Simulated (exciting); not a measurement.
## SiO2 (Stishovite): the Si K edge from the Bethe–Salpeter equation

How far do the exchange and direct terms reshape the Si K edge of SiO2 (Stishovite)?

Method: X-ray absorption, core-level Bethe-Salpeter equation, exchange and statically screened direct term, Tamm-Dancoff, all-electron LAPW+lo PBEsol, in exciting sodium.

## 1. Starting point

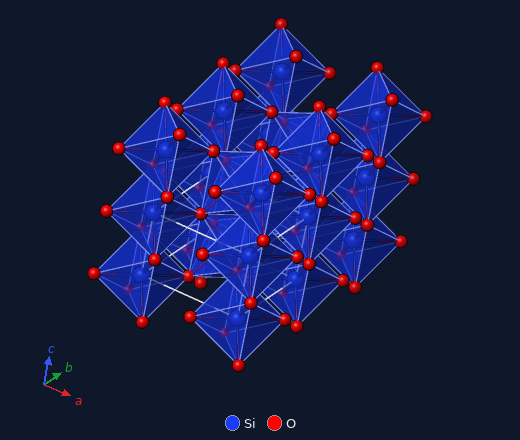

The starting structure, seen from a free direction (silicon blue, oxygen red). 1×2×2 cells are drawn. Some periodic images of atoms are drawn too.

Coordinates:

```cif
data_structure
_symmetry_space_group_name_H-M 'P4_2/mnm'
_symmetry_Int_Tables_number 136
_cell_length_a 4.1773
_cell_length_b 4.1773
_cell_length_c 2.6652
_cell_angle_alpha 90.000
_cell_angle_beta 90.000
_cell_angle_gamma 90.000
_cell_volume 46.51
loop_
_atom_site_label
_atom_site_type_symbol
_atom_site_symmetry_multiplicity
_atom_site_Wyckoff_symbol
_atom_site_fract_x
_atom_site_fract_y
_atom_site_fract_z
_atom_site_occupancy
Si1 Si 2 a 0.50000 0.50000 0.50000 1
O1 O 4 f 0.80590 0.19410 0.50000 1
```

Differences between curves are given as r.m.s. difference over r.m.s. height.

## 2. Ground state

The species files are the program's own, with muffin-tin radii set in the input.

Contents of input.xml:

```
<input>
  <title>SiO2</title>
  <structure speciespath="." autormt="false" epslat="1.0e-5">
    <crystal>
      <basevect>7.8939529390 0.0000000000 0.0000000000</basevect>
      <basevect>0.0000000000 7.8939529390 0.0000000000</basevect>
      <basevect>0.0000000000 0.0000000000 5.0364980664</basevect>
    </crystal>
    <species speciesfile="Si.xml" rmt="1.868">
      <atom coord="0.5000000000 0.5000000000 0.5000000000"/>
      <atom coord="0.0000000000 0.0000000000 0.0000000000"/>
    </species>
    <species speciesfile="O.xml" rmt="1.354">
      <atom coord="0.8059000000 0.1941000000 0.5000000000"/>
      <atom coord="0.6941000000 0.6941000000 0.0000000000"/>
      <atom coord="0.1941000000 0.8059000000 0.5000000000"/>
      <atom coord="0.3059000000 0.3059000000 0.0000000000"/>
    </species>
  </structure>
  <groundstate do="fromscratch" xctype="GGA_PBE_SOL" ngridk="4 4 6" rgkmax="7" gmaxvr="14" nempty="8" swidth="0.001" maxscl="100" epsengy="1e-5"/>
</input>
```

Launch:

```console
OMP_NUM_THREADS=1 mpirun -n 4 exciting
```

The program printed:

```text
EXCITING SODIUM started
********************************************************************************
* Ground-state run starting from atomic densities                              *
********************************************************************************
+ Starting initialization                                                      +
 Lattice vectors (cartesian) :
      7.8939529390      0.0000000000      0.0000000000
      0.0000000000      7.8939529390      0.0000000000
      0.0000000000      0.0000000000      5.0364980664
 Reciprocal lattice vectors (cartesian) :
      0.7959491722      0.0000000000      0.0000000000
      0.0000000000      0.7959491722      0.0000000000
      0.0000000000      0.0000000000      1.2475305707
 Unit cell volume                           :     313.8468235190
 Brillouin zone volume                      :       0.7903543858
 Species :    1 (Si)
     parameters loaded from                 :    Si.xml
     name                                   :    silicon
     nuclear charge                         :     -14.00000000
     electronic charge                      :      14.00000000
     atomic mass                            :   51196.73454000
     muffin-tin radius                      :       1.86800000
     # of radial points in muffin-tin       :     300
     atomic positions (lattice) :
       1 :   0.00000000  0.00000000  0.00000000
       2 :   0.50000000  0.50000000  0.50000000
 Species :    2 (O)
     parameters loaded from                 :    O.xml
     name                                   :    oxygen
     nuclear charge                         :      -8.00000000
     electronic charge                      :       8.00000000
     atomic mass                            :   29165.12203000
     muffin-tin radius                      :       1.35400000
     # of radial points in muffin-tin       :     250
     atomic positions (lattice) :
       1 :   0.30590000  0.69410000  0.00000000
       2 :   0.19410000  0.19410000  0.50000000
       3 :   0.69410000  0.30590000  0.00000000
       4 :   0.80590000  0.80590000  0.50000000
 Total number of atoms per unit cell        :       6
 Spin treatment                             :    spin-unpolarised
 Number of Bravais lattice symmetries       :      16
 Number of crystal symmetries               :      16
 k-point grid                               :       4    4    6
 Total number of k-points                   :      24
 k-point set is reduced with crystal symmetries
 R^MT_min * |G+k|_max (rgkmax)              :       7.00000000
 Species with R^MT_min                      :       2 (O)
 Maximum |G+k| for APW functions            :       5.16986706
 Maximum |G| for potential and density      :      14.00000000
 G-vector grid sizes                        :      36    36    24
 Total number of G-vectors                  :   14515
 Maximum angular momentum used for
     APW functions                          :       8
     computing H and O matrix elements      :       8
     potential and density                  :       8
     inner part of muffin-tin               :       2
 Total nuclear charge                       :     -60.00000000
 Total electronic charge                    :      60.00000000
 Total core charge                          :      28.00000000
 Total valence charge                       :      32.00000000
 Number of empty states                     :       8
 Total number of valence states             :      25
 Maximum Hamiltonian size                   :     776
 Maximum number of plane-waves              :     752
 Total number of local-orbitals             :      24
 Exchange-correlation type                  :      22
     PBEsol, Phys. Rev. Lett. 100, 136406 (2008)
     Generalised gradient approximation (GGA)
 Smearing scheme                            :    Gaussian
 Smearing width                             :       0.00100000
 Using multisecant Broyden potential mixing
+ Ending initialization                                                        +
********************************************************************************
* Groundstate module started                                                   *
********************************************************************************
 Output level for this task is set to normal
+ Self-consistent loop started                                                 +
 Density and potential initialised from atomic data
+ SCF iteration number :    1                                                  +
 Total energy                               :      -884.33270898
 _______________________________________________________________
 Fermi energy                               :         0.35946156
 Kinetic energy                             :       879.70858765
 Coulomb energy                             :     -1688.96682415
 Exchange energy                            :       -72.45385536
 Correlation energy                         :        -2.62061711
 DOS at Fermi energy (states/Ha/cell)       :         0.00000000
 Electron charges :
     core                                   :        28.00000000
     core leakage                           :         0.01575507
     valence                                :        32.00000000
     interstitial                           :        10.07708535
     charge in muffin-tin spheres :
                  atom     1    Si          :        11.32376507
                  atom     2    Si          :        11.32376507
                  atom     3     O          :         6.81884613
                  atom     4     O          :         6.81884613
                  atom     5     O          :         6.81884613
                  atom     6     O          :         6.81884613
     total charge in muffin-tins            :        49.92291465
     total charge                           :        60.00000000
 Estimated fundamental gap                  :         0.26642628
        valence-band maximum at    1      0.0000  0.0000  0.0000
     conduction-band minimum at    1      0.0000  0.0000  0.0000
[... further iterations ...]
| Convergence targets achieved. Performing final SCF iteration                 +
 Total energy                               :      -879.39045636
 _______________________________________________________________
 Fermi energy                               :         0.41899957
 Kinetic energy                             :       880.06353291
 Coulomb energy                             :     -1685.12471989
 Exchange energy                            :       -71.69160536
 Correlation energy                         :        -2.63766403
 DOS at Fermi energy (states/Ha/cell)       :         0.00000000
 Electron charges :
     core                                   :        28.00000000
     core leakage                           :         0.01459072
     valence                                :        32.00000000
     interstitial                           :        10.94951075
     charge in muffin-tin spheres :
                  atom     1    Si          :        11.59194129
                  atom     2    Si          :        11.59194129
                  atom     3     O          :         6.46665167
                  atom     4     O          :         6.46665167
                  atom     5     O          :         6.46665167
                  atom     6     O          :         6.46665167
     total charge in muffin-tins            :        49.05048925
     total charge                           :        60.00000000
 Estimated fundamental gap                  :         0.20570517
        valence-band maximum at    1      0.0000  0.0000  0.0000
     conduction-band minimum at    1      0.0000  0.0000  0.0000
+ Self-consistent loop stopped                                                 +
 STATE.OUT is written
********************************************************************************
* Groundstate module stopped                                                   *
********************************************************************************
 Total time spent (seconds)                 :       126.26
- CAUTION! Warnings have been written in file WARNING.OUT !                    -
| EXCITING SODIUM stopped                                                      =
```

Wall time 2.1 min (4 MPI ranks of Intel Xeon Platinum 8259CL at 2.50GHz (Skylake/Cascade Lake), shared host).

The warnings file holds hints only, no warning.

The mesh shows a gap of 5.60 eV. Core levels (Dirac, from the valence top):

```
atom  level  energy (eV)
  Si  1s1/2      -1777.1
  Si  2s1/2       -133.8
  Si  2p1/2        -90.5
  Si  2p3/2        -89.8
   O  1s1/2       -503.3
```

## 3. A richer basis for the empty states

Each species file gets more local orbitals, built from u and its energy derivative at 0.15 Ha and u at 0.9 Ha.

input.xml is that of step 2.

Contents of SPECIES.xml, added lines:

```
<lo l="L">  <!-- L = 0, 1, 2 -->
  <wf matchingOrder="0" trialEnergy="0.1500" searchE="false"/>
  <wf matchingOrder="1" trialEnergy="0.1500" searchE="false"/>
  <wf matchingOrder="0" trialEnergy="0.9000" searchE="false"/>
</lo>
```

Launch:

```console
OMP_NUM_THREADS=1 mpirun -n 4 exciting
```

The program printed:

```text
EXCITING SODIUM started
********************************************************************************
* Ground-state run starting from atomic densities                              *
********************************************************************************
+ Starting initialization                                                      +
[... lattice and species ...]
 Spin treatment                             :    spin-unpolarised
 Number of Bravais lattice symmetries       :      16
[...]
+ Self-consistent loop stopped                                                 +
 STATE.OUT is written
********************************************************************************
* Groundstate module stopped                                                   *
********************************************************************************
 Total time spent (seconds)                 :       137.99
- CAUTION! Warnings have been written in file WARNING.OUT !                    -
| EXCITING SODIUM stopped                                                      =
[key lines of the parts left out:]
Total energy                               :      -879.39208415
Fermi energy                               :         0.41964778
```

Wall time 2.3 min (4 MPI ranks).

Against the first ground state the total energy moves by -7 meV an atom and the gap by 0.00 eV.

(Continued in part 2 of 3.)

[Banner, clock and machine lines of the logs are left out without a mark of their own.]

[Logs are printed without paths, hosts, clocks, repeated set-up lines and the standing remarks that a program may print on its own settings, such as how far it seeks lower states.]

[Hosts, paths, dates, database ids (printed as entryN), source tags and the programs' standing remarks are cut or masked in the printed files.]
